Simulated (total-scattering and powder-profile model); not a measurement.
# A simulated diffractometer scan of CaNi₂As₂

CaNi₂As₂ (space group I4/mmm, No. 139), a = 4.057 Å and c = 9.946 Å (computed by DFT). The scan is simulated, not measured: kinematic lines for Co Kα₁ and Kα₂ radiation, an instrument's peak width, crystallites of 40 nm and a microstrain of 0.05 %, a background and counting noise; each point is the mean of six steps.

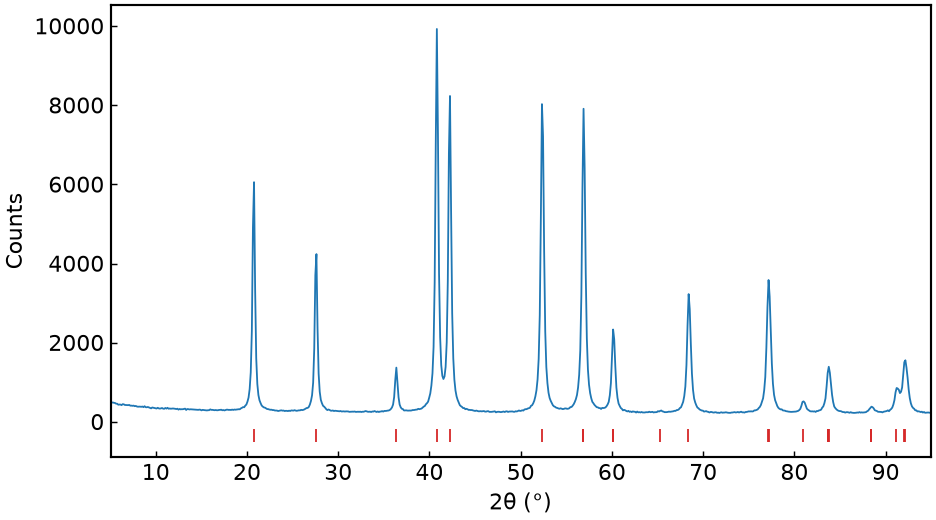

The ticks mark the lines that reach 0.4 % of the strongest. Of the 19 that reach 3 % of the strongest, 14 form maxima of their own and five merge with neighbours. The highest peak, at 40.81°, is (103) with d = 2.567 Å. Kα₂ sets a second peak of half the height beside each line, 0.26° higher for (312) at 92.1°, where a line is 0.47° wide, so that the two merge.
